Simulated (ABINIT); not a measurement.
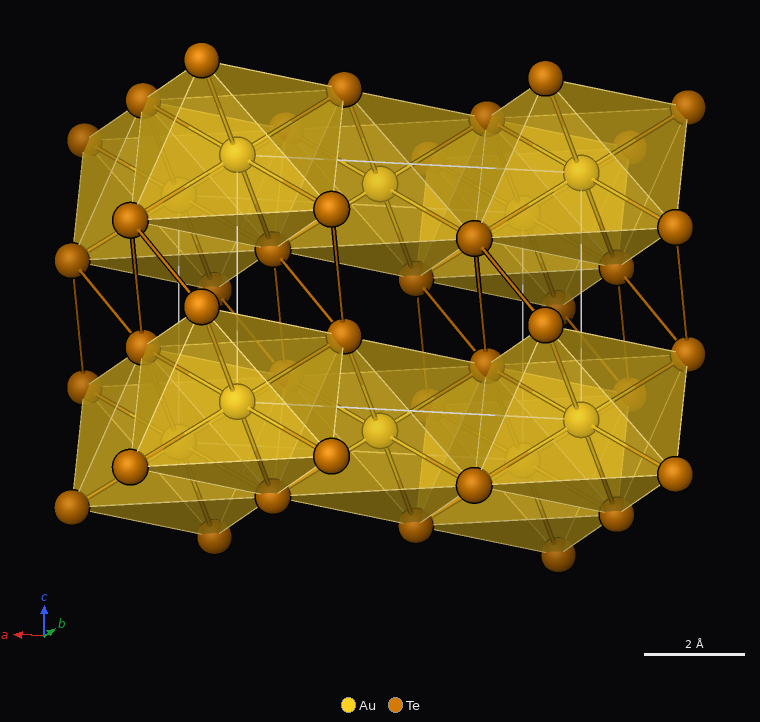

**Figure 1.** The structure (polyhedral view of the cell 2 times as large as that of the calculation, set on its symmetry axes, seen at an oblique angle; polyhedra are completed across the faces of the cell). An atom can appear more than once, as a periodic image.

**Run report: AuTe2, positron calculation (part 1 of 2)**

The run: positron calculation of AuTe2 (C2/m, 3 atoms in the cell). Method and program: Kohn-Sham DFT of a periodic cell, PBEsol, JTH PAW PBE v2.0, no spin polarisation (ABINIT 10.8.3).

The structure derives from an entry of the Crystallography Open Database.

Log
```
.Version 10.8.3 of ABINIT
 DATASET    1 : space group C2/m (# 12); Bravais mC (1-face-center monocl.)
================================================================================
 Values of the parameters that define the memory need for DATASET  1.
     intxc =       0    ionmov =       0      iscf =      17    lmnmax =      18
     lnmax =       6     mgfft =      36  mpssoang =       3    mqgrid =    3001
     natom =       3  nloc_mem =       2    nspden =       1   nspinor =       1
    nsppol =       1      nsym =       4    n1xccc =       1    ntypat =       2
    occopt =       3   xclevel =       2
       mpw =        1530          nfft =       32400          nkpt =          33
 PAW method is used; the additional fine FFT grid is defined by:
   mgfftf=        48    nfftf =     76800
================================================================================
================================================================================

 DATASET    2 : space group C2/m (# 12); Bravais mC (1-face-center monocl.)
================================================================================
 Values of the parameters that define the memory need for DATASET  2.
     intxc =       0    ionmov =       0      iscf =      17    lmnmax =      18
     lnmax =       6     mgfft =      36  mpssoang =       3    mqgrid =    3001
     natom =       3  nloc_mem =       2    nspden =       1   nspinor =       1
    nsppol =       1      nsym =       4    n1xccc =       1    ntypat =       2
    occopt =       2   xclevel =       2
       mpw =         743          nfft =       32400          nkpt =           1
 PAW method is used; the additional fine FFT grid is defined by:
   mgfftf=        48    nfftf =     76800
================================================================================
================================================================================

--------------------------------------------------------------------------------
------------- Echo of variables that govern the present computation ------------
--------------------------------------------------------------------------------
 -outvars: echo values of preprocessed input variables --------
            acell      7.9756965875E+00  7.9756965875E+00  9.5814783762E+00 Bohr
              amu      1.96966540E+02  1.27600000E+02
          chkprim           0
      chksymtnons           0
             ecut      1.50000000E+01 Hartree
           getden1          0
           getden2          1
              ixc     -116133
      ixcpositron1          1
      ixcpositron2         11
           jdtset        1    2
           kptopt1          1
           kptopt2          0
         kptrlatt        5    0    0      0    5    0      0    0    4
          kptrlen1     3.83259135E+01
          kptrlen2     3.00000000E+01
            natom           3
            nband1         16
            nband2          1
           ndtset           2
            ngfft          30      30      36
          ngfftdg          40      40      48
             nkpt1         33
             nkpt2          1
            nline1          4
            nline2         10
           nnsclo1          0
           nnsclo2          2
            nstep          80
             nsym           4
           ntypat           2
           occopt1          3
           occopt2          2
        optforces1          2
        optforces2          0
        optstress1          1
        optstress2          0
        pawecutdg      3.00000000E+01 Hartree
         positron1          0
         positron2          1
           prtden1          1
           prtden2          0
        prtebands           0
           prteig           0
            prtwf           0
            rprim      8.5234013160E-01 -5.2298785840E-01  0.0000000000E+00
                       8.5234013160E-01  5.2298785840E-01  0.0000000000E+00
                      -6.6322510000E-04  0.0000000000E+00  9.9999978010E-01
           shiftk1     0.00000000E+00  0.00000000E+00  0.00000000E+00
           shiftk2     5.00000000E-01  5.00000000E-01  5.00000000E-01
          spgroup          12
           toldfe1     0.00000000E+00 Hartree
           toldfe2     1.00000000E-07 Hartree
           tolsym      1.00000000E-06
           tolvrs1     1.00000000E-10
           tolvrs2     0.00000000E+00
           tsmear1     1.83746611E-03 Hartree
           tsmear2     1.00000000E-02 Hartree
            typat      1  2  2
           useylm           1
           xangst      0.0000000000E+00  0.0000000000E+00  0.0000000000E+00
                       2.2326403865E+00 -2.8563744071E-17  3.6083796075E+00
                       4.9586968632E+00 -7.8879561666E-17  1.4619192775E+00
            xcart      0.0000000000E+00  0.0000000000E+00  0.0000000000E+00
                       4.2190788682E+00 -5.3977653425E-17  6.8188492165E+00
                       9.3705790128E+00 -1.4906076848E-16  2.7626270527E+00
             xred      0.0000000000E+00  0.0000000000E+00  0.0000000000E+00
                       3.1065000000E-01  3.1065000000E-01  7.1167000000E-01
                       6.8935000000E-01  6.8935000000E-01  2.8833000000E-01
            znucl       79.00000   52.00000

================================================================================

 chkinp: Checking input parameters for consistency, jdtset=   1.

 chkinp: Checking input parameters for consistency, jdtset=   2.

================================================================================
== DATASET  1 ==================================================================

--- !DatasetInfo
iteration_state: {dtset: 1, }
dimensions: {natom: 3, nkpt: 33, mband: 16, nsppol: 1, nspinor: 1, nspden: 1, mpw: 1530, }
cutoff_energies: {ecut:  15.0, pawecutdg:  30.0, }
electrons: {nelect:   2.30000000E+01, charge:   0.00000000E+00, occopt:   3.00000000E+00, tsmear:   1.83746611E-03, }
meta: {optdriver: 0, ionmov: 0, optcell: 0, iscf: 17, paral_kgb: 0, }
...

 Real(R)+Recip(G) space primitive vectors, cartesian coordinates (Bohr,Bohr^-1):
 R(1)=  6.7980063 -4.1711925  0.0000000  G(1)=  0.0735510 -0.1198698  0.0000488
 R(2)=  6.7980063  4.1711925  0.0000000  G(2)=  0.0735510  0.1198698  0.0000488
 R(3)= -0.0063547  0.0000000  9.5814763  G(3)=  0.0000000  0.0000000  0.1043681
 Unit cell volume ucvol=  5.4338071E+02 bohr^3
 Angles (23,13,12)=  9.00323889E+01  9.00323889E+01  6.30657708E+01 degrees

 Coarse grid specifications (used for wave-functions):

 getcut: wavevector=  0.0000  0.0000  0.0000  ngfft=  30  30  36
         ecut(hartree)=     15.000   => boxcut(ratio)=   2.15506

 Fine grid specifications (used for densities):

 getcut: wavevector=  0.0000  0.0000  0.0000  ngfft=  40  40  48
         ecut(hartree)=     30.000   => boxcut(ratio)=   2.03181

--- Pseudopotential description ------------------------------------------------
- pspini: atom type   1  psp file is ./Au.GGA_PBE-JTH.xml
 Pseudopotential format is: paw10
 basis_size (lnmax)=  6 (lmn_size= 18), orbitals=   0   0   1   1   2   2
 Spheres core radius: rc_sph= 2.50869560
 Shapefunction is SIN type: shapef(r)=[sin(pi*r/rshp)/(pi*r/rshp)]**2
 Radius for shape functions =  2.26305713
 Compensation charge density is not taken into account in XC energy/potential

- pspini: atom type   2  psp file is ./Te.GGA_PBE-JTH.xml
 Pseudopotential format is: paw10
 basis_size (lnmax)=  4 (lmn_size=  8), orbitals=   0   0   1   1
 Spheres core radius: rc_sph= 2.31107438
 Shapefunction is SIN type: shapef(r)=[sin(pi*r/rshp)/(pi*r/rshp)]**2
 Radius for shape functions =  2.10488624
 Compensation charge density is not taken into account in XC energy/potential

   5.87719192E+03                                ecore*ucvol(ha*bohr**3)
--------------------------------------------------------------------------------

================================================================================

--- !BeginCycle
iteration_state: {dtset: 1, }
solver: {iscf: 17, nstep: 80, nline: 4, wfoptalg: 10, }
tolerances: {tolvrs: 1.00E-10, }
...

     iter   Etot(hartree)      deltaE(h)  residm     nres2
 ETOT  1  -50.793689983724    -5.079E+01 5.528E-02 8.221E+00
 ETOT  2  -50.979675800450    -1.860E-01 1.983E-02 9.582E+00
 ETOT  3  -50.877285011834     1.024E-01 2.720E-03 2.283E+00
 ETOT  4  -50.874876116147     2.409E-03 3.978E-03 9.644E-01
 ETOT  5  -50.877109508459    -2.233E-03 1.745E-03 7.658E-01
 ETOT  6  -50.881525318795    -4.416E-03 3.251E-03 3.784E-01
 ETOT  7  -50.882092990494    -5.677E-04 2.079E-03 5.055E-01
 ETOT  8  -50.882387534597    -2.945E-04 9.216E-04 6.253E-01
 ETOT  9  -50.887525853001    -5.138E-03 4.138E-04 1.895E+00
 ETOT 10  -50.884450846384     3.075E-03 3.109E-04 1.330E+00
 ETOT 11  -50.881447299216     3.004E-03 1.347E-04 5.967E-01
 ETOT 12  -50.880648052294     7.992E-04 3.700E-04 8.390E-02
 ETOT 13  -50.886427531694    -5.779E-03 2.577E-04 1.290E+00
 ETOT 14  -50.888015127698    -1.588E-03 1.006E-04 1.884E+00
 ETOT 15  -50.879795407214     8.220E-03 4.262E-04 3.312E-02
 ETOT 16  -50.880510805158    -7.154E-04 8.427E-05 1.055E-02
 ETOT 17  -50.880648714862    -1.379E-04 1.006E-05 1.467E-02
 ETOT 18  -50.880718978101    -7.026E-05 5.643E-06 2.560E-02
 ETOT 19  -50.880778605985    -5.963E-05 7.565E-06 4.850E-02
 ETOT 20  -50.880898315578    -1.197E-04 5.035E-06 7.145E-02
 ETOT 21  -50.880874581199     2.373E-05 6.429E-06 7.372E-02
 ETOT 22  -50.880784379061     9.020E-05 4.097E-06 5.081E-02
 ETOT 23  -50.880928626260    -1.442E-04 4.433E-06 8.082E-02
 ETOT 24  -50.880580731281     3.479E-04 1.423E-05 4.682E-03
 ETOT 25  -50.880601878176    -2.115E-05 4.016E-06 5.201E-04
 ETOT 26  -50.880621803819    -1.993E-05 3.210E-06 2.684E-03
 ETOT 27  -50.880612870120     8.934E-06 2.787E-06 1.051E-03
 ETOT 28  -50.880608448175     4.422E-06 2.654E-06 5.880E-05
 ETOT 29  -50.880612671237    -4.223E-06 2.592E-06 6.948E-04
 ETOT 30  -50.880611154619     1.517E-06 2.154E-06 4.375E-04
 ETOT 31  -50.880609923082     1.232E-06 2.183E-06 1.809E-04
 ETOT 32  -50.880609179341     7.437E-07 1.852E-06 3.673E-06
 ETOT 33  -50.880609560612    -3.813E-07 1.797E-06 2.662E-05
 ETOT 34  -50.880609489561     7.105E-08 1.607E-06 1.082E-05
 ETOT 35  -50.880609451902     3.766E-08 1.528E-06 8.059E-07
 ETOT 36  -50.880609469535    -1.763E-08 1.363E-06 8.092E-08
 ETOT 37  -50.880609468792     7.431E-10 1.300E-06 2.620E-09
 ETOT 38  -50.880609468625     1.670E-10 1.158E-06 5.751E-08
 ETOT 39  -50.880609468765    -1.398E-10 1.101E-06 2.013E-08
 ETOT 40  -50.880609468804    -3.843E-11 9.823E-07 9.704E-09
 ETOT 41  -50.880609468971    -1.672E-10 9.330E-07 1.577E-10
 ETOT 42  -50.880609468982    -1.135E-11 8.322E-07 1.431E-09
 ETOT 43  -50.880609468926     5.649E-11 7.901E-07 1.710E-10
 ETOT 44  -50.880609468884     4.158E-11 7.043E-07 1.342E-10
 ETOT 45  -50.880609468908    -2.346E-11 6.685E-07 4.236E-11

 At SCF step   45       nres2   =  4.24E-11 < tolvrs=  1.00E-10 =>converged.

 Cartesian components of stress tensor (hartree/bohr^3)
  sigma(1 1)= -2.32654285E-06  sigma(3 2)=  0.00000000E+00
  sigma(2 2)=  1.42969350E-04  sigma(3 1)=  6.07297959E-05
  sigma(3 3)=  5.22878996E-05  sigma(2 1)=  0.00000000E+00

--- !ResultsGS
iteration_state: {dtset: 1, }
comment   : Summary of ground state results
lattice_vectors:
- [  6.7980063,  -4.1711925,   0.0000000, ]
- [  6.7980063,   4.1711925,   0.0000000, ]
- [ -0.0063547,   0.0000000,   9.5814763, ]
lattice_lengths: [   7.97570,    7.97570,    9.58148, ]
lattice_angles: [ 90.032,  90.032,  63.066, ] # degrees, (23, 13, 12)
lattice_volume:   5.4338071E+02
convergence: {deltae: -2.346E-11, res2:  4.236E-11, residm:  6.685E-07, diffor: null, }
etotal    :  -5.08806095E+01
entropy   :   0.00000000E+00
fermie    :  -1.54133798E-01
cartesian_stress_tensor: # hartree/bohr^3
- [ -2.32654285E-06,   0.00000000E+00,   6.07297959E-05, ]
- [  0.00000000E+00,   1.42969350E-04,   0.00000000E+00, ]
- [  6.07297959E-05,   0.00000000E+00,   5.22878996E-05, ]
pressure_GPa:  -1.8921E+00
xred      :
- [  0.0000E+00,   0.0000E+00,   0.0000E+00, Au]
- [  3.1065E-01,   3.1065E-01,   7.1167E-01, Te]
- [  6.8935E-01,   6.8935E-01,   2.8833E-01, Te]
cartesian_forces: # hartree/bohr
- [ -0.00000000E+00,   1.44560290E-19,  -0.00000000E+00, ]
- [  3.65158866E-03,  -3.56840758E-19,  -3.52130680E-03, ]
- [ -3.65158866E-03,   2.12280469E-19,   3.52130680E-03, ]
force_length_stats: {min:   1.44560290E-19, max:   5.07283957E-03, mean:   3.38189305E-03, }
...

 Integrated electronic density in atomic spheres:
 ------------------------------------------------
 Atom  Sphere_radius  Integrated_density
    1        2.50870          9.48234602
    2        2.31107          3.04310625
    3        2.31107          3.04310625

================================================================================

 ----iterations are completed or convergence reached----

 Mean square residual over all n,k,spin=   12.693E-10; max=  66.853E-08
 reduced coordinates (array xred) for    3 atoms
       0.000000000000      0.000000000000      0.000000000000
       0.310650000000      0.310650000000      0.711670000000
       0.689350000000      0.689350000000      0.288330000000
 rms dE/dt=  2.2960E-02; max dE/dt=  3.3763E-02; dE/dt below (all hartree)
    1       0.000000000000      0.000000000000      0.000000000000
    2      -0.024823522658     -0.024823522658      0.033762522202
    3       0.024823522658      0.024823522658     -0.033762522202

 cartesian coordinates (angstrom) at end:
    1      0.00000000000000     0.00000000000000     0.00000000000000
    2      2.23264038652377    -0.00000000000000     3.60837960751715
    3      4.95869686317463    -0.00000000000000     1.46191927752388

 cartesian forces (hartree/bohr) at end:
    1     -0.00000000000000     0.00000000000000    -0.00000000000000
    2      0.00365158866280    -0.00000000000000    -0.00352130679942
    3     -0.00365158866280     0.00000000000000     0.00352130679942
 frms,max,avg= 2.3913595E-03 3.6515887E-03   0.000E+00  0.000E+00  0.000E+00 h/b
```

Cost: the ABINIT run behind this (3 atoms in its input) took 56 s on one thread of Intel Xeon 6975P-C (Granite Rapids). Launch command: `abinit run.abi > log 2>&1`. The host was shared with other jobs.
